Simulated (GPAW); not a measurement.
# Angle-resolved view of the (001) face of hcp Zn (6-atom slab), part 2 of 4

Wanted: the bands by layer, the work function or ionisation potential, and valence spectra of the (001) face of hcp Zn (6-atom slab).

GPAW 26.7.0; DFT, PBEsol, PAW datasets of GPAW, plane waves, scalar-relativistic.

So far: Starting point; The crystal that the slab is cut from.

## Step 3: Relaxing the atoms

System of this step: Zn. The cell holds 6 atoms: 6 Zn. Cell: a = 2.670 Å, b = 2.670 Å, c = 25.415 Å, α = 90.0°, β = 90.0°, γ = 120.0°. It derives from Zn. How the cell was made: stoichiometric; both faces alike. Regions: L1, 1 atom (1 Zn); L2, 1 atom (1 Zn); L3, 1 atom (1 Zn); mid, 1 atom (1 Zn); rest, 2 atoms (2 Zn). Vacuum lies along c.

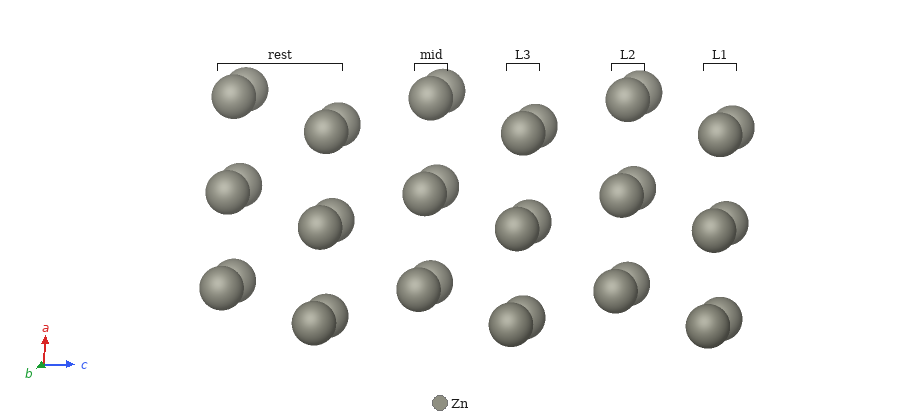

The cell of this step (zinc grey). 3×2×1 cells are drawn.

The cut or typed positions aren't at rest, and spectra shift with geometry, so the relaxation comes first. 2 atoms are held to stand for the bulk.

Input file run.py:

```python
import json
import numpy as np
from ase import Atoms
from ase.parallel import paropen
from gpaw import GPAW, PW, FermiDirac, Mixer, MixerDif, setup_paths
from ase.constraints import FixAtoms
from ase.optimize import BFGS

setup_paths.insert(0, '.')
atoms = Atoms(['Zn', 'Zn', 'Zn', 'Zn', 'Zn', 'Zn'],
              cell=[[2.67, 0.0, 0.0], [-1.335, 2.312288, 0.0], [0.0, 0.0, 25.415]],
              scaled_positions=[[0.333333, 0.666667, 0.744246], [0.666667, 0.333333, 0.646547], [0.333333, 0.666667, 0.548849], [0.666667, 0.333333, 0.451151], [0.333333, 0.666667, 0.353453], [0.666667, 0.333333, 0.255754]],
              pbc=(True, True, True))
params = dict(mode=PW(420),
              xc='PBEsol',
              kpts={'size': (12, 12, 1), 'gamma': True},
              occupations=FermiDirac(0.05),
              nbands=-8,
              maxiter=200,
              txt='gs.txt',
              mixer=Mixer(0.05, 8, 80))
atoms.set_constraint(FixAtoms([2, 3]))
atoms.calc = calc = GPAW(**params)
opt = BFGS(atoms, trajectory='relax.traj', logfile='relax.log')
done = opt.run(fmax=0.03, steps=45)
atoms.get_potential_energy()
ef = calc.get_fermi_level()
nk, ns = len(calc.get_ibz_k_points()), calc.get_number_of_spins()
out = dict(free=atoms.get_potential_energy(force_consistent=True), ef=ef, nel=calc.get_number_of_electrons(), cell=atoms.cell[:], frac=atoms.get_scaled_positions(wrap=False),
           eig=[[calc.get_eigenvalues(k, s) for k in range(nk)] for s in range(ns)], forces=atoms.get_forces(apply_constraint=False), done=bool(done))
out['v'] = calc.get_electrostatic_potential().mean(axis=(0, 1))
with paropen('out.json', 'w') as f:
    json.dump(out, f, default=lambda a: a.tolist())
```

On the command line:

```sh
gpaw-setup -f PBEsol Zn > setup.log
OMP_NUM_THREADS=1 mpirun -n 4 gpaw python run.py > run.log
```

Numbers of over 12 decimals in the logs are rounded to 6 here.

Log:

```text
__  _  _
 | _ |_)|_||  |
 |__||  | ||/\| - 26.7.0

units:  Angstrom and eV
cores:  4
OpenMP: True

Versions:

Paths:

Git-hashes:

OMP_NUM_THREADS: 1

Environment variables:
  GPAW_CPUPY:          False
  GPAW_DEBUG:          False
  GPAW_MPI_BACKEND:    cgpaw
  GPAW_MPI_OPTIONS:    None
  GPAW_NO_C_EXTENSION: False
  GPAW_NO_GPU_MPI:     False
  GPAW_TRACE:          False
  GPAW_USE_GPUS:       False

Input parameters:
  mode=PW(ecut=420.0),
  kpts=MonkhorstPack(size=(12, 12, 1), gamma=True),
  maxiter=200,
  mixer=Pulay(name='pulay', nmaxold=8, beta=0.05, weight=80, sigma=0.015, g_ss=None),
  nbands=-8,
  occupations=Occupations(name='fermi-dirac', width=0.05, fixmagmom=False),
  xc=XC(name='PBEsol')

Diagonalizing LCAO Hamiltonian
Converting LCAO to pw mode

        Zn

          Zn

        Zn

          Zn

        Zn

          Zn

Atoms  # Å, Bohr magnetons
|   | symbol |         x |        y |         z |    initial magnetic moments |
|---|--------|-----------|----------|-----------|-----------------------------|
| 0 |     Zn | -0.000001 | 1.541526 | 18.915012 | ( 0.0000,  0.0000,  0.0000) |
| 1 |     Zn |  1.335001 | 0.770762 | 16.431992 | ( 0.0000,  0.0000,  0.0000) |
| 2 |     Zn | -0.000001 | 1.541526 | 13.948997 | ( 0.0000,  0.0000,  0.0000) |
| 3 |     Zn |  1.335001 | 0.770762 | 11.466003 | ( 0.0000,  0.0000,  0.0000) |
| 4 |     Zn | -0.000001 | 1.541526 |  8.983008 | ( 0.0000,  0.0000,  0.0000) |
| 5 |     Zn |  1.335001 | 0.770762 |  6.499988 | ( 0.0000,  0.0000,  0.0000) |

Unit cell  # Å
| periodic |         x |        y |         z |   lengths |     angles |
|----------|-----------|----------|-----------|-----------|------------|
|      yes |  2.670000 | 0.000000 |  0.000000 |  2.670000 |  90.000000 |
|      yes | -1.335000 | 2.312288 |  0.000000 |  2.670000 |  90.000000 |
|      yes |  0.000000 | 0.000000 | 25.415000 | 25.415000 | 119.999998 |

Number of symmetries: 2
Symmetry operations  # r_c * U_cc + t_c -> r_c
|   | kind |            matrix            |
|---|------|------------------------------|
| 0 |  E   |  1, 0, 0,  0, 1, 0,  0, 0, 1 |
| 1 |  i   | -1, 0, 0,  0,-1, 0,  0, 0,-1 |

BZ-sampling:
  Number of BZ points: 144
  Number of IBZ points: 74

  Monkhorst-Pack size: [12, 12, 1]
  Monkhorst-Pack shift: [0.041667, 0.041667, 0.0]

K-points  # in reciprocal-cell coordinates
|     |                                coordinates |     weight |
|-----|--------------------------------------------|------------|
|   0 | ( -0.00000000,  -0.00000000,   0.00000000) | 0.00694444 |
|   1 | ( -0.00000000,   0.08333333,   0.00000000) | 0.01388889 |
|   2 | ( -0.00000000,   0.16666667,   0.00000000) | 0.01388889 |
|   3 | ( -0.00000000,   0.25000000,   0.00000000) | 0.01388889 |
|   4 | ( -0.00000000,   0.33333333,   0.00000000) | 0.01388889 |
|   5 | ( -0.00000000,   0.41666667,   0.00000000) | 0.01388889 |
|   6 | ( -0.00000000,   0.50000000,   0.00000000) | 0.00694444 |
|   7 | (  0.08333333,  -0.41666667,   0.00000000) | 0.01388889 |
|   8 | (  0.08333333,  -0.33333333,   0.00000000) | 0.01388889 |
|   9 | (  0.08333333,  -0.25000000,   0.00000000) | 0.01388889 |
| ... |                                            |            |
|  73 | (  0.50000000,   0.50000000,   0.00000000) | 0.00694444 |

Plane wave coefficients: 3119
Cutoff: 420.0 eV

Spin-components: 1 (collinear spins)
Bands:           44
Projectors:      36
Spin-degeneracy: 2
Datatype:        complex128

  Storage: CPU
  Wave functions: 162_279_040 bytes (40_569_760 per core)
  Projectors: 77_451_360 bytes (19_362_840 per core)

Parallelization:
  kpt:    4
  domain: 1
  band:   1

Density:
  Valence electrons: 72.0
  Components: 1
  Grid points: [ 14  14 125]
  Charge: 0.0  # |e|

Potential:
  Grid points: [ 14  14 125]

species:
  Zn:
    name:    Zinc
    Z:       30.0
    valence: 12
    core:    18
    charge:  0.0  # [|e|]
    compensation charges:
      type: gauss
      rc: 0.37  # [Å]
      lmax: 2
    cutoffs:
      filter: 2.14  # [Å]
      core: 2.28  # [Å]
    projectors
    | kind |    occ | energy [eV] | rcut [Å] |
    |------|--------|-------------|----------|
    |   4s |  2.000 |      -5.996 |    1.286 |
    |   4p |  0.000 |      -1.076 |    1.270 |
    |   3d | 10.000 |     -10.170 |    1.180 |
    |    s |        |      21.215 |    1.286 |
    |    p |        |      26.135 |    1.270 |
    |    d |        |      17.041 |    1.180 |

    Using partial waves for Zn as LCAO basis

Reference energy: -292936.473660  # eV

eigensolver:
  PPCG
  Converge bands: occupied
  niter=2

density mixing:
  Pulay-Mixer
  Linear mixing parameters: 0.05
  Old densities: 8
  Fourier metric: weight=80, sigma=0.015

occupation numbers:
  Fermi-Dirac:
    width: 0.0500  # eV

poisson solver:
  ecut: 3360.0  # eV

xc functional:
  name: PBEsol with 2 nearest neighbor stencil

Initialization done in: 2.708 s

convergence criteria:
- Maximum [total energy] change in last 3 cyles: 0.0005 eV / valence electron
- Maximum integral of absolute [dens]ity change: 0.0001 electrons / valence electron
- Maximum integral of absolute [eigenst]ate change: 4e-08 eV^2 / valence electron
maximum number of iterations: 200

SCF iterations
|iter     |     time |      energy | eigst |  dens |
|---------|----------|-------------|-------|-------|
|iter:   1|       0s |   -9.758535 | +0.68 |       |
|iter:   2|       5s |   -9.664613 | -0.68 | -1.40 |
|iter:   3|      10s |   -9.301258 | -1.37 | -1.43 |
|iter:   4|      15s |   -9.287021 | -1.86 | -1.67 |
|iter:   5|      19s |   -9.338625 | -2.03 | -1.79 |
|iter:   6|      24s |   -9.290944 | -2.65 | -2.12 |
|iter:   7|      29s |   -9.287760 | -2.53 | -2.41 |
|iter:   8|      33s |   -9.283755c| -3.18 | -2.69 |
|iter:   9|      38s |   -9.283792c| -3.67 | -3.21 |
|iter:  10|      43s |   -9.284015c| -4.08 | -3.31 |
|iter:  11|      47s |   -9.283931c| -4.29 | -3.38 |
|iter:  12|      52s |   -9.283929c| -4.76 | -3.81 |
|iter:  13|      56s |   -9.283937c| -4.83 | -4.17c|
|iter:  14|      61s |   -9.283938c| -5.25 | -4.36c|
|iter:  15|      65s |   -9.283938c| -5.54 | -4.74c|
|iter:  16|      70s |   -9.283939c| -5.80 | -4.83c|
|iter:  17|      75s |   -9.283939c| -6.16 | -5.11c|
|iter:  18|      79s |   -9.283939c| -6.49 | -5.18c|
|iter:  19|      84s |   -9.283939c| -6.67 | -5.23c|
|iter:  20|      89s |   -9.283939c| -7.01 | -5.39c|
|iter:  21|      91s |   -9.283939c| -7.95c| -5.57c|

Converged in 21 steps
SCF loop duration: 95.018 s (4.525 s/step)
Energy contributions relative to reference atoms: (reference = -292936.473660)

Energy contributions:
[...]
Entropy:          -0.011967
  Spinorbit:         0.000000
  ----------------------------
  Free energy:      -9.311998
  Extrapolated:     -9.306014

dipole moment: (-0.000007, -0.000013, -0.000139)  # |e|*Ang

Fermi level: 2.146
Eigenvalues  # (at kpt = [-0.000, -0.000, 0.000])
| band index |      eig [eV] | occ [0-2] |
|------------|---------------|-----------|
[...]
|        ... |               |           |
[...]
No gap
No difference between direct/indirect transitions

Forces  # eV/Ang
|        x |        y |        z |
|----------|----------|----------|
[...]
Force computation time: 0.454  # s

[...]
Zn

          Zn

Atoms  # Å, Bohr magnetons
|   | symbol |         x |        y |         z |    initial magnetic moments |
|---|--------|-----------|----------|-----------|-----------------------------|
[...]
| 4 |     Zn | -0.000003 | 1.541528 |  9.167954 | ( 0.0000,  0.0000,  0.0000) |
| 5 |     Zn |  1.335005 | 0.770759 |  6.855868 | ( 0.0000,  0.0000,  0.0000) |

Unit cell  # Å
| periodic |         x |        y |         z |   lengths |     angles |
|----------|-----------|----------|-----------|-----------|------------|
|      yes |  2.670000 | 0.000000 |  0.000000 |  2.670000 |  90.000000 |
|      yes | -1.335000 | 2.312288 |  0.000000 |  2.670000 |  90.000000 |
|      yes |  0.000000 | 0.000000 | 25.415000 | 25.415000 | 119.999998 |

Initialization done in: 0.690 s

convergence criteria:
- Maximum [total energy] change in last 3 cyles: 0.0005 eV / valence electron
- Maximum integral of absolute [dens]ity change: 0.0001 electrons / valence electron
- Maximum integral of absolute [eigenst]ate change: 4e-08 eV^2 / valence electron
maximum number of iterations: 200

SCF iterations
|iter     |     time |      energy | eigst |  dens |
|---------|----------|-------------|-------|-------|
|iter:   1|     332s |  -39.846713 | +1.04 |       |
|iter:   2|     337s |  -13.070833 | +0.98 | -0.81 |
|iter:   3|     341s |  -10.104320 | -0.41 | -1.28 |
|iter:   4|     346s |   -9.641885 | -1.50 | -1.54 |
|iter:   5|     350s |   -9.414504 | -1.75 | -1.75 |
|iter:   6|     355s |   -9.340612 | -1.69 | -2.02 |
|iter:   7|     359s |   -9.331367 | -2.63 | -2.47 |
[...]
|iter:  12|     382s |   -9.327861c| -4.66 | -3.52 |
|iter:  13|     387s |   -9.327888c| -4.91 | -3.74 |
[...]
|iter:  16|     401s |   -9.327893c| -6.54 | -4.82c|
|iter:  17|     405s |   -9.327893c| -6.90 | -4.85c|
|iter:  18|     410s |   -9.327893c| -7.20 | -4.95c|
|iter:  19|     413s |   -9.327893c| -7.59c| -5.11c|

Converged in 19 steps
SCF loop duration: 84.986 s (4.473 s/step)
Energy contributions relative to reference atoms: (reference = -292936.473660)

Energy contributions:
  Kinetic:         -16.389262
  Coulomb:          25.171014
  Zero:             -0.147418
  External:          0.000000
  Xc:              -17.956145
  Entropy:          -0.012164
  Spinorbit:         0.000000
  ----------------------------
  Free energy:      -9.333975
  Extrapolated:     -9.327893

dipole moment: (-0.000008, -0.000014, -0.000154)  # |e|*Ang

Fermi level: 2.068
Eigenvalues  # (at kpt = [-0.000, -0.000, 0.000])
| band index |      eig [eV] | occ [0-2] |
|------------|---------------|-----------|
[...]
|        ... |               |           |
[...]
No gap
No difference between direct/indirect transitions

Forces  # eV/Ang
|        x |        y |        z |
|----------|----------|----------|
[...]
|  0.00000 | -0.00000 |  0.09704 |  # Zn   4
| -0.00000 |  0.00000 | -0.07738 |  # Zn   5

Force computation time: 0.490  # s

        Zn

          Zn

        Zn

          Zn

        Zn

          Zn

Atoms  # Å, Bohr magnetons
|   | symbol |         x |        y |         z |    initial magnetic moments |
|---|--------|-----------|----------|-----------|-----------------------------|
| 0 |     Zn | -0.000005 | 1.541529 | 18.590017 | ( 0.0000,  0.0000,  0.0000) |
| 1 |     Zn |  1.335003 | 0.770761 | 16.236590 | ( 0.0000,  0.0000,  0.0000) |
| 2 |     Zn | -0.000001 | 1.541526 | 13.948997 | ( 0.0000,  0.0000,  0.0000) |
| 3 |     Zn |  1.335001 | 0.770762 | 11.466003 | ( 0.0000,  0.0000,  0.0000) |
| 4 |     Zn | -0.000003 | 1.541527 |  9.178410 | ( 0.0000,  0.0000,  0.0000) |
| 5 |     Zn |  1.335005 | 0.770759 |  6.824983 | ( 0.0000,  0.0000,  0.0000) |

Unit cell  # Å
| periodic |         x |        y |         z |   lengths |     angles |
|----------|-----------|----------|-----------|-----------|------------|
|      yes |  2.670000 | 0.000000 |  0.000000 |  2.670000 |  90.000000 |
|      yes | -1.335000 | 2.312288 |  0.000000 |  2.670000 |  90.000000 |
|      yes |  0.000000 | 0.000000 | 25.415000 | 25.415000 | 119.999998 |

Initialization done in: 0.708 s

convergence criteria:
- Maximum [total energy] change in last 3 cyles: 0.0005 eV / valence electron
- Maximum integral of absolute [dens]ity change: 0.0001 electrons / valence electron
- Maximum integral of absolute [eigenst]ate change: 4e-08 eV^2 / valence electron
maximum number of iterations: 200

SCF iterations
|iter     |     time |      energy | eigst |  dens |
|---------|----------|-------------|-------|-------|
|iter:   1|     419s |   -9.438671 | -1.11 |       |
|iter:   2|     423s |   -9.394503 | -2.14 | -2.10 |
|iter:   3|     428s |   -9.337861 | -1.71 | -2.21 |
|iter:   4|     433s |   -9.336164 | -3.03 | -2.70 |
|iter:   5|     438s |   -9.332072c| -2.64 | -2.80 |
|iter:   6|     442s |   -9.332112c| -3.54 | -3.22 |
|iter:   7|     447s |   -9.331484c| -3.94 | -3.43 |
|iter:   8|     452s |   -9.331548c| -4.15 | -3.61 |
|iter:   9|     456s |   -9.331515c| -4.69 | -3.49 |
|iter:  10|     461s |   -9.331425c| -4.29 | -3.65 |
|iter:  11|     466s |   -9.331427c| -5.39 | -4.09c|
|iter:  12|     471s |   -9.331424c| -5.58 | -4.20c|
|iter:  13|     476s |   -9.331424c| -6.49 | -4.63c|
|iter:  14|     480s |   -9.331423c| -6.79 | -4.70c|
|iter:  15|     485s |   -9.331424c| -6.87 | -4.79c|
|iter:  16|     489s |   -9.331424c| -7.64c| -5.45c|

Converged in 16 steps
SCF loop duration: 74.641 s (4.665 s/step)
Energy contributions relative to reference atoms: (reference = -292936.473660)

Energy contributions:
  Kinetic:         -16.706172
  Coulomb:          25.344856
  Zero:             -0.146792
  External:          0.000000
  Xc:              -17.817167
  Entropy:          -0.012297
  Spinorbit:         0.000000
  ----------------------------
  Free energy:      -9.337572
  Extrapolated:     -9.331424

dipole moment: (-0.000002, -0.000004, -0.000040)  # |e|*Ang

Fermi level: 2.083
Eigenvalues  # (at kpt = [-0.000, -0.000, 0.000])
| band index |      eig [eV] | occ [0-2] |
|------------|---------------|-----------|
[...]
|        ... |               |           |
[...]
|         36 |        -0.636 |     2.000 |
|         37 |         1.893 |     1.956 |
|         38 |         4.231 |     0.000 |
|         39 |         5.694 |     0.000 |
|         40 |         6.084 |     0.000 |
|         41 |         7.561 |     0.000 |
|         42 |         7.727 |     0.000 |
|         43 |        10.119 |     0.000 |

No gap
No difference between direct/indirect transitions

Forces  # eV/Ang
|        x |        y |        z |
|----------|----------|----------|
|  0.00000 | -0.00000 |  0.00843 |  # Zn   0
| -0.00000 |  0.00000 |  0.00374 |  # Zn   1
| -0.00000 |  0.00000 | -0.31516 |  # Zn   2
|  0.00000 | -0.00000 |  0.31516 |  # Zn   3
|  0.00000 | -0.00000 | -0.00374 |  # Zn   4
| -0.00000 |  0.00000 | -0.00843 |  # Zn   5

Force computation time: 0.488  # s

timing:  # [seconds]
  Total:  496.606  # ━━━━━━━━━━━━━━━━━━━━━━━━━━━━━━━━━━━━━━━━━━━━━━━━━━━━━━━━
  Init:     2.256  # ╸
  SCF:    486.033  # ━━━━━━━━━━━━━━━━━━━━━━━━━━━━━━━━━━━━━━━━━━━━━━━━━━━━━━━
  Forces:   3.335  # ╸
  Move:     4.216  # ╸

Max RSS: 253.914  # MiB
```

Elapsed: 8.3 min, on 4 MPI ranks of Arm Neoverse V1, shared host.

Step by step:

| step | energy less that of the first step (eV) | largest force (eV/Å) |
| --- | --- | --- |
| 1 | 0.0000 | 0.1365 |
| 2 | -0.0005 | 0.1333 |
| 3 | -0.0180 | 0.1236 |
| 4 | -0.0209 | 0.1955 |
| 5 | -0.0221 | 0.1934 |
| 6 | -0.0440 | 0.0970 |
| 7 | -0.0475 | 0.0084 |

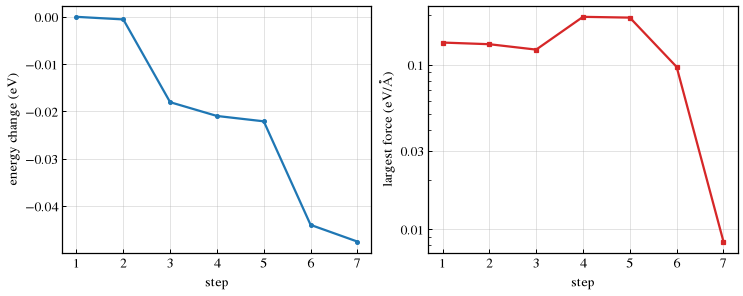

Energy and largest force along the relaxation.

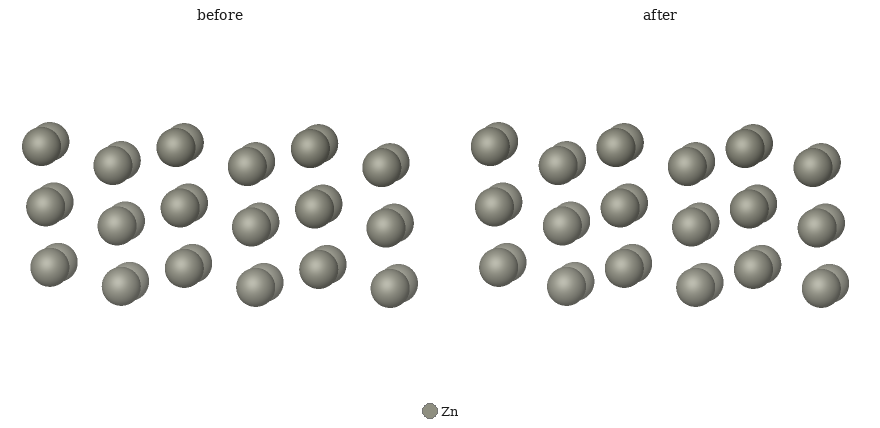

The structure before and after the relaxation, drawn at the same scale.

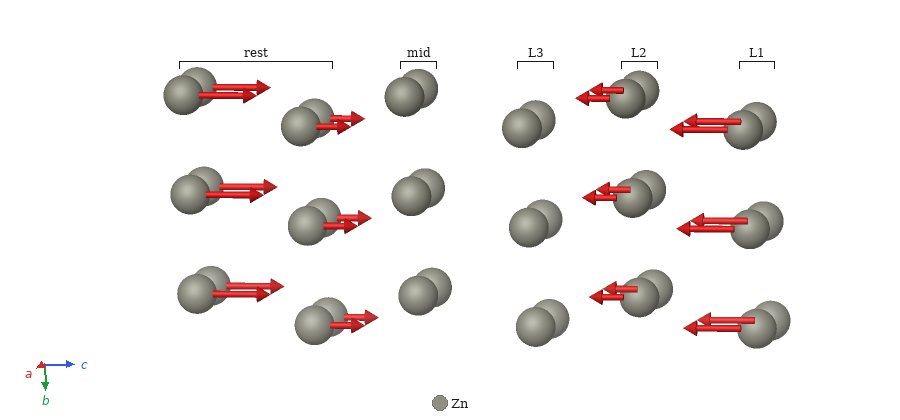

Displacements in the relaxation, exaggerated; the longest in the cell stands for 0.32 Å. 2×3×1 cells are drawn.

The atoms that moved most (Å):

| atom | dx | dy | dz | length |
| --- | --- | --- | --- | --- |
| Zn1 | 0.000 | 0.000 | -0.325 | 0.325 |
| Zn6 | 0.000 | 0.000 | 0.325 | 0.325 |
| Zn5 | 0.000 | 0.000 | 0.195 | 0.195 |
| Zn2 | 0.000 | 0.000 | -0.195 | 0.195 |

The relaxed structure:

```cif
data_structure
_symmetry_space_group_name_H-M 'P 1'
_symmetry_Int_Tables_number 1
_cell_length_a 2.6700
_cell_length_b 2.6700
_cell_length_c 25.4150
_cell_angle_alpha 90.000
_cell_angle_beta 90.000
_cell_angle_gamma 120.000
_cell_volume 156.91
loop_
_atom_site_label
_atom_site_type_symbol
_atom_site_fract_x
_atom_site_fract_y
_atom_site_fract_z
_atom_site_occupancy
Zn1 Zn 0.33333 0.66667 0.73146 1
Zn2 Zn 0.66667 0.33333 0.63886 1
Zn3 Zn 0.33333 0.66667 0.54885 1
Zn4 Zn 0.66667 0.33333 0.45115 1
Zn5 Zn 0.33333 0.66667 0.36114 1
Zn6 Zn 0.66667 0.33333 0.26854 1
```

This step gave:

```
free energy               : -9.338 eV
Fermi energy              : 2.083 eV
work function, upper face : 4.164 eV
work function, lower face : 4.164 eV
```

The relaxation ends 7.9 meV an atom lower, with a reported largest force of 0.0084 eV/Å.

[end of part 2 of 4]

[Logs are printed without paths, hosts, clocks, repeated set-up lines and the standing remarks that a program may print on its own settings, such as how far it seeks lower states.]

[Hosts, paths, dates, database ids (printed as entryN), source tags and the programs' standing remarks are cut or masked in the printed files.]

[Maps of the electrostatic potential energy from the unnamed code leave out the sawtooth potential of an applied field or a dipole correction, so their vacuum need not be flat; work functions include it.]
